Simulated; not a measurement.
Molecular dynamics of C3H6AlF (part 1 of 2)

C3H6AlF, computed with RKS PBE-d4/6-31G*.

The geometry comes from this level: PBE0-D4/def2-TZVP. Figures and captions count atoms from 1; the log counts them from 0 in places.

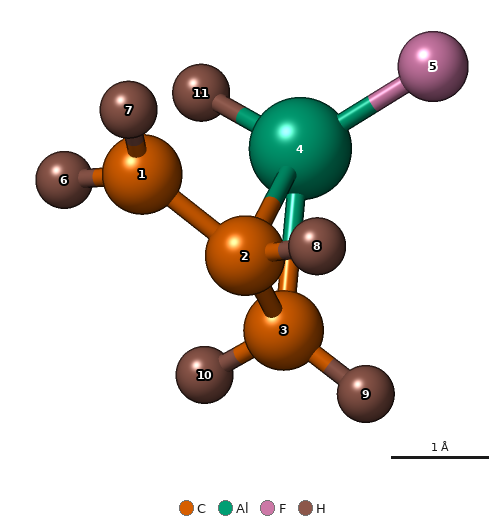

*The structure as given in the input (ball-and-stick view, seen at a tilt; atoms are numbered from 1 in the order of the input). Sticks mark near contacts.*

Bond lengths as drawn: Al–C 1.99 to 2.20 Å, Al–F 1.66 Å, Al–H 1.57 Å, C–C 1.36 to 1.46 Å and C–H 1.08 to 1.09 Å.

**Input file**
```yaml
crystal:
  periodic: [false, false, false]
  atoms:
    - {symbol: C, position_ang: [-1.285601, 0.574313, -0.216888]}
    - {symbol: C, position_ang: [-0.674033, -0.462705, 0.412569]}
    - {symbol: C, position_ang: [0.447269, -1.224591, -0.133379]}
    - {symbol: Al, position_ang: [1.200707, 0.616715, 0.003453]}
    - {symbol: F, position_ang: [1.776745, 1.138879, 1.467038]}
    - {symbol: H, position_ang: [-1.183772, 0.731168, -1.286951]}
    - {symbol: H, position_ang: [-1.992742, 1.203054, 0.307631]}
    - {symbol: H, position_ang: [-0.859456, -0.571770, 1.480147]}
    - {symbol: H, position_ang: [0.795100, -2.050833, 0.474916]}
    - {symbol: H, position_ang: [0.373069, -1.470278, -1.192483]}
    - {symbol: H, position_ang: [1.468116, 1.458949, -1.295251]}
basis:
  gaussian: {orbitals: "6-31G*"}
hamiltonian: {xc: {name: PBE}, dispersion: d4}
md: {timestep: 1 fs, n_steps: 30, ensemble: nvt_nose_hoover, temperature: 700, initial_velocities: maxwell_boltzmann, seed: 85}
```

Command:
```bash
dft run in.yaml --threads 4 --pin off --events-out ev --progress --plain --max-ram 10444MiB
```

**Log**
```
Functional definition: PBE
  name "PBE"
  cite "Perdew, Burke & Ernzerhof, Phys. Rev. Lett. 77, 3865 (1996) doi:10.1103/PhysRevLett.77.3865"
  parent pbe
  parameter kappa = 0.804
  parameter beta = 0.06672455060314922
  exchange = pbe_x(kappa = kappa, mu = beta*pi^2/3)
  correlation = pbe_c(beta = beta)
1093 factors; their error is unknown
mean field evaluation 1: about -12502.5641 eV, gradient 6.6e1 eV
mean field evaluation 2: about -12484.3695 eV, gradient 1.1e2 eV
mean field evaluation 4: about -12512.4688 eV, gradient 8.1e0 eV
mean field evaluation 8: about -12512.6061 eV, gradient 1.9e-1 eV
mean field evaluation 16: about -12512.5365 eV, gradient 2.3e-4 eV
mean field -12512.53648139 eV, -459.8272343892 hartree, gradient 1.9e-5 eV, S^2 0.000000; 0 other end points of the search recorded, 0 dependent functions left out
the calculation of the forces begins
reference -12512.53652511 eV, -459.8272359959 hartree; 23, 23 occupied and 68, 68 virtual orbitals, 1093 factors
md step     0: t =     0.00 fs  T =   700.0 K  F+E_penalty+E_count = -12512.75195138 eV  E_kin = 0.814338 eV  conserved = -12511.93761338 eV  (28 SCF iters)
these checks for a lower state are left out or cut short: starts, cluster_reference, orbital_swaps, neighbouring_geometries, increment
1093 factors; their error is unknown
mean field -12512.42856881 eV, -459.8232686751 hartree, gradient 8.9e-6 eV, S^2 0.000000; 0 other end points of the search recorded, 0 dependent functions left out
the calculation of the forces begins
reference -12512.42861264 eV, -459.8232702857 hartree; 23, 23 occupied and 68, 68 virtual orbitals, 1093 factors
md step     1: t =     1.00 fs  T =   613.0 K  F+E_penalty+E_count = -12512.64401135 eV  E_kin = 0.713171 eV  conserved = -12511.93084283 eV  (31 SCF iters, 3 dispersion substeps)
[... from here on the SCF iterations and repeated set-up lines of each step are left out, up to the last step ...]
md step     2: t =     2.00 fs  T =   495.5 K  F+E_penalty+E_count = -12512.49665664 eV  E_kin = 0.576451 eV  conserved = -12511.92022585 eV  (31 SCF iters, 3 dispersion substeps)
md step     3: t =     3.00 fs  T =   456.8 K  F+E_penalty+E_count = -12512.45575313 eV  E_kin = 0.531440 eV  conserved = -12511.92437996 eV  (32 SCF iters, 3 dispersion substeps)
md step     4: t =     4.00 fs  T =   461.9 K  F+E_penalty+E_count = -12512.46986202 eV  E_kin = 0.537333 eV  conserved = -12511.93267751 eV  (31 SCF iters, 3 dispersion substeps)
md step     5: t =     5.00 fs  T =   418.1 K  F+E_penalty+E_count = -12512.41787786 eV  E_kin = 0.486426 eV  conserved = -12511.93171316 eV  (32 SCF iters, 3 dispersion substeps)
md step     6: t =     6.00 fs  T =   322.2 K  F+E_penalty+E_count = -12512.30080532 eV  E_kin = 0.374822 eV  conserved = -12511.92637495 eV  (32 SCF iters, 3 dispersion substeps)
md step     7: t =     7.00 fs  T =   234.5 K  F+E_penalty+E_count = -12512.19457668 eV  E_kin = 0.272798 eV  conserved = -12511.92230272 eV  (33 SCF iters, 3 dispersion substeps)
md step     8: t =     8.00 fs  T =   208.2 K  F+E_penalty+E_count = -12512.16289555 eV  E_kin = 0.242199 eV  conserved = -12511.92136040 eV  (33 SCF iters, 3 dispersion substeps)
md step     9: t =     9.00 fs  T =   254.0 K  F+E_penalty+E_count = -12512.21946401 eV  E_kin = 0.295431 eV  conserved = -12511.92488044 eV  (33 SCF iters, 3 dispersion substeps)
md step    10: t =    10.00 fs  T =   325.1 K  F+E_penalty+E_count = -12512.30884986 eV  E_kin = 0.378222 eV  conserved = -12511.93174984 eV  (33 SCF iters, 3 dispersion substeps)
md step    11: t =    11.00 fs  T =   343.9 K  F+E_penalty+E_count = -12512.33303769 eV  E_kin = 0.400091 eV  conserved = -12511.93442649 eV  (33 SCF iters, 3 dispersion substeps)
md step    12: t =    12.00 fs  T =   293.4 K  F+E_penalty+E_count = -12512.26574781 eV  E_kin = 0.341316 eV  conserved = -12511.92629036 eV  (32 SCF iters, 3 dispersion substeps)
md step    13: t =    13.00 fs  T =   267.6 K  F+E_penalty+E_count = -12512.22873340 eV  E_kin = 0.311305 eV  conserved = -12511.91965960 eV  (32 SCF iters, 3 dispersion substeps)
md step    14: t =    14.00 fs  T =   332.0 K  F+E_penalty+E_count = -12512.31130640 eV  E_kin = 0.386210 eV  conserved = -12511.92776877 eV  (32 SCF iters, 3 dispersion substeps)
md step    15: t =    15.00 fs  T =   406.3 K  F+E_penalty+E_count = -12512.40409421 eV  E_kin = 0.472675 eV  conserved = -12511.93468061 eV  (32 SCF iters, 3 dispersion substeps)
md step    16: t =    16.00 fs  T =   404.9 K  F+E_penalty+E_count = -12512.39879570 eV  E_kin = 0.471032 eV  conserved = -12511.93171356 eV  (32 SCF iters, 3 dispersion substeps)
md step    17: t =    17.00 fs  T =   347.6 K  F+E_penalty+E_count = -12512.32567281 eV  E_kin = 0.404405 eV  conserved = -12511.92589426 eV  (51 SCF iters, 3 dispersion substeps)
md step    18: t =    18.00 fs  T =   303.1 K  F+E_penalty+E_count = -12512.26947131 eV  E_kin = 0.352579 eV  conserved = -12511.92214234 eV  (31 SCF iters, 3 dispersion substeps)
md step    19: t =    19.00 fs  T =   319.8 K  F+E_penalty+E_count = -12512.28817088 eV  E_kin = 0.371987 eV  conserved = -12511.92207390 eV  (31 SCF iters, 3 dispersion substeps)
md step    20: t =    20.00 fs  T =   396.4 K  F+E_penalty+E_count = -12512.38103285 eV  E_kin = 0.461116 eV  conserved = -12511.92658757 eV  (32 SCF iters, 3 dispersion substeps)
md step    21: t =    21.00 fs  T =   475.7 K  F+E_penalty+E_count = -12512.47884865 eV  E_kin = 0.553364 eV  conserved = -12511.93315314 eV  (31 SCF iters, 3 dispersion substeps)
md step    22: t =    22.00 fs  T =   486.6 K  F+E_penalty+E_count = -12512.49088980 eV  E_kin = 0.566057 eV  conserved = -12511.93363976 eV  (31 SCF iters, 3 dispersion substeps)
md step    23: t =    23.00 fs  T =   436.2 K  F+E_penalty+E_count = -12512.42232279 eV  E_kin = 0.507450 eV  conserved = -12511.92480725 eV  (32 SCF iters, 3 dispersion substeps)
md step    24: t =    24.00 fs  T =   420.5 K  F+E_penalty+E_count = -12512.40002391 eV  E_kin = 0.489151 eV  conserved = -12511.92189436 eV  (32 SCF iters, 3 dispersion substeps)
md step    25: t =    25.00 fs  T =   466.7 K  F+E_penalty+E_count = -12512.46191862 eV  E_kin = 0.542913 eV  conserved = -12511.93119493 eV  (32 SCF iters, 3 dispersion substeps)
md step    26: t =    26.00 fs  T =   481.3 K  F+E_penalty+E_count = -12512.48109118 eV  E_kin = 0.559967 eV  conserved = -12511.93460222 eV  (32 SCF iters, 3 dispersion substeps)
md step    27: t =    27.00 fs  T =   415.2 K  F+E_penalty+E_count = -12512.39745213 eV  E_kin = 0.483007 eV  conserved = -12511.92917721 eV  (32 SCF iters, 3 dispersion substeps)
md step    28: t =    28.00 fs  T =   321.2 K  F+E_penalty+E_count = -12512.28121332 eV  E_kin = 0.373686 eV  conserved = -12511.92332669 eV  (32 SCF iters, 3 dispersion substeps)
md step    29: t =    29.00 fs  T =   271.5 K  F+E_penalty+E_count = -12512.22034421 eV  E_kin = 0.315887 eV  conserved = -12511.92115534 eV  (32 SCF iters, 3 dispersion substeps)
these checks for a lower state are left out or cut short: starts, cluster_reference, orbital_swaps, neighbouring_geometries, increment
1093 factors; their error is unknown
mean field evaluation 256: about -12512.0348 eV, gradient 1.1e-5 eV
mean field -12512.03482130 eV, -459.8087987209 hartree, gradient 1.1e-5 eV, S^2 0.000000; 0 other end points of the search recorded, 0 dependent functions left out
the calculation of the forces begins
reference -12512.03486466 eV, -459.8088003143 hartree; 23, 23 occupied and 68, 68 virtual orbitals, 1093 factors
1093 factors; their error is unknown
mean field -12512.03482130 eV, -459.8087987209 hartree, gradient 2.1e-5 eV, S^2 0.000000; 1 other end points of the search recorded, 0 dependent functions left out
the calculation of the forces begins
reference -12512.03486466 eV, -459.8088003143 hartree; 23, 23 occupied and 68, 68 virtual orbitals, 1093 factors
md step    30: t =    30.00 fs  T =   295.2 K  F+E_penalty+E_count = -12512.24920023 eV  E_kin = 0.343464 eV  conserved = -12511.92333634 eV  (29 SCF iters, 3 dispersion substeps)
```

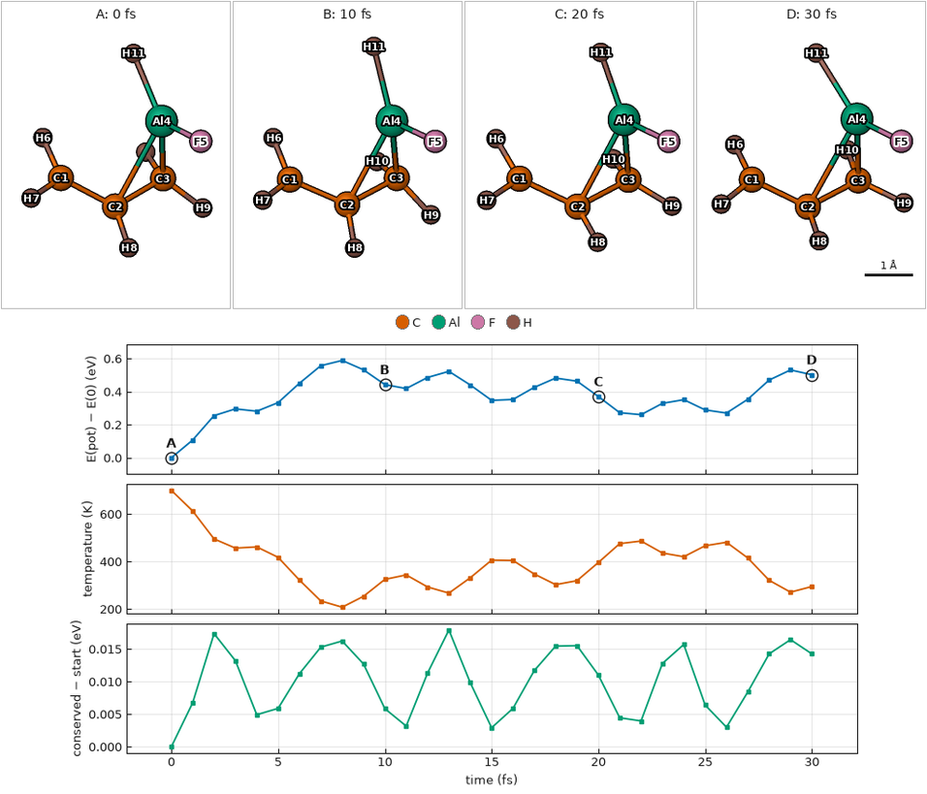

*Frames of the molecular dynamics (ball-and-stick, seen at a tilt) above the curves, on which the letters mark them.*

The trajectory kept here has 31 frames over 30 fs. The temperature starts at 700 K, ranges from 208 to 700 K and averages 391 K over the second half. The potential energy ends 0.503 eV above its first value. The conserved quantity stays within 0.018 eV. After an unweighted best fit of the last frame on the first, the root-mean-square displacement is 0.16 Å, and F5 has moved furthest (0.32 Å).

```
Total energy: -12512.24924359 eV, -459.8166785949 hartree
Atom 0 at    -1.388799     0.531312    -0.284354 Å, force    -0.828172     0.082206    -0.589145 eV/Å
Atom 1 at    -0.725501    -0.462046     0.382010 Å, force     0.652159     0.605167     0.257768 eV/Å
Atom 2 at     0.420765    -1.228288    -0.079895 Å, force     1.033779     0.221241    -2.177453 eV/Å
Atom 3 at     1.230882     0.685065     0.015746 Å, force    -1.185283    -0.614372    -1.847759 eV/Å
Atom 4 at     1.861241     1.065846     1.486059 Å, force     0.384342     0.506822     0.719512 eV/Å
Atom 5 at    -1.347346     0.462825    -1.389897 Å, force    -0.393979     0.675921     0.296363 eV/Å
Atom 6 at    -2.163688     1.117959     0.286957 Å, force     0.704618    -0.358218    -0.946159 eV/Å
Atom 7 at    -0.861472    -0.318061     1.442297 Å, force     0.106806    -0.708304     1.039127 eV/Å
Atom 8 at     0.974439    -1.837662     0.624927 Å, force    -0.227006    -0.624395     0.208227 eV/Å
Atom 9 at     0.506923    -1.565564    -1.208351 Å, force    -0.411085     0.525043     2.092595 eV/Å
Atom 10 at     1.249960     1.536313    -1.424719 Å, force     0.163822    -0.311112     0.946925 eV/Å
Dipole moment:    -0.169517    -0.170810    -0.087484 e Å
```

**Trajectory as extended XYZ (Å, eV, eV/Å), 19 of the 31 frames kept, from step=0 to step=30**
```
11
Properties=species:S:1:pos:R:3:forces:R:3 step=0 time_fs=0.0 energy=-12512.75195 temperature=700.0
C    -1.2856    0.5743   -0.2169   -0.2306   0.5004  -0.2354
C    -0.6740   -0.4627    0.4126    0.1059  -0.5277   0.1913
C     0.4473   -1.2246   -0.1334    0.1169  -0.1050  -0.0155
Al    1.2007    0.6167    0.0035   -0.0515  -0.1074  -0.2434
F     1.7767    1.1389    1.4670    0.2439   0.2420   0.5367
H    -1.1838    0.7312   -1.2870   -0.0119   0.0638  -0.3788
H    -1.9927    1.2031    0.3076   -0.2649   0.2423   0.1507
H    -0.8595   -0.5718    1.4801   -0.0554  -0.0476   0.3842
H     0.7951   -2.0508    0.4749    0.1370  -0.3087   0.1951
H     0.3731   -1.4703   -1.1925   -0.0081  -0.1004  -0.3612
H     1.4681    1.4589   -1.2953    0.0187   0.1482  -0.2237
11
Properties=species:S:1:pos:R:3:forces:R:3 step=2 time_fs=2.0 energy=-12512.49666 temperature=495.5
C    -1.3016    0.5638   -0.2141    0.9840  -0.1708  -1.5359
C    -0.6634   -0.4456    0.4004   -0.3489  -1.3040   1.6639
C     0.4562   -1.2268   -0.1378    0.2560   0.0804   3.0124
Al    1.1933    0.6173   -0.0029    0.3442  -0.1380   0.6058
F     1.7869    1.1377    1.4727    0.0314   0.0393   0.2049
H    -1.1637    0.6946   -1.2816   -0.1911   0.3575  -0.4984
H    -1.9530    1.1684    0.3215   -1.5167   1.3449   0.8511
H    -0.9338   -0.5552    1.4819    0.5184  -0.0744  -0.4621
H     0.7464   -2.0650    0.5249    0.1055   0.3057  -0.3263
H     0.3366   -1.5016   -1.1212   -0.1982  -0.7911  -2.8146
H     1.5307    1.5124   -1.2091    0.0154   0.3505  -0.7009
11
Properties=species:S:1:pos:R:3:forces:R:3 step=3 time_fs=3.0 energy=-12512.45575 temperature=456.8
C    -1.3086    0.5584   -0.2144    0.8101   0.2076  -1.6961
C    -0.6584   -0.4384    0.3961   -0.5795  -1.5845   2.1011
C     0.4610   -1.2278   -0.1369    0.1452  -0.1577   2.6915
Al    1.1898    0.6176   -0.0058    0.5618  -0.0504   0.8328
F     1.7920    1.1372    1.4757   -0.0723  -0.0576   0.0533
H    -1.1559    0.6808   -1.2861   -0.2996   0.4502  -0.3430
H    -1.9529    1.1685    0.3395   -1.3069   1.1467   0.5735
H    -0.9649   -0.5479    1.4780    0.7511  -0.1005  -0.6482
H     0.7236   -2.0692    0.5464    0.1456   0.4796  -0.5030
H     0.3160   -1.5273   -1.1218   -0.1432  -0.6818  -2.2912
H     1.5623    1.5438   -1.1752   -0.0122   0.3484  -0.7707
11
Properties=species:S:1:pos:R:3:forces:R:3 step=5 time_fs=5.0 energy=-12512.41788 temperature=418.1
C    -1.3210    0.5486   -0.2188   -0.3262   1.6429  -1.1102
C    -0.6500   -0.4281    0.3926   -0.9018  -1.7771   2.0132
C     0.4707   -1.2306   -0.1297   -0.5470  -0.8738  -0.1128
Al    1.1834    0.6180   -0.0107    1.0362   0.3615   0.8995
F     1.8021    1.1360    1.4818   -0.2603  -0.2283  -0.2091
H    -1.1499    0.6667   -1.3030   -0.4792   0.5233   0.0929
H    -1.9839    1.1956    0.3859    0.0315  -0.1498  -0.7382
H    -1.0041   -0.5365    1.4520    0.9270  -0.1916  -0.3284
H     0.6830   -2.0635    0.5745    0.3417   0.3528  -0.4852
H     0.2728   -1.5939   -1.1748    0.3455   0.2600   0.5624
H     1.6245    1.6156   -1.1290   -0.1673   0.0800  -0.5840
```

Time and hardware: the run behind this (11 atoms in its input) took 12 s (wall time) on 4 threads of AMD EPYC 9R45. The host was shared with other jobs. The program was a development build.
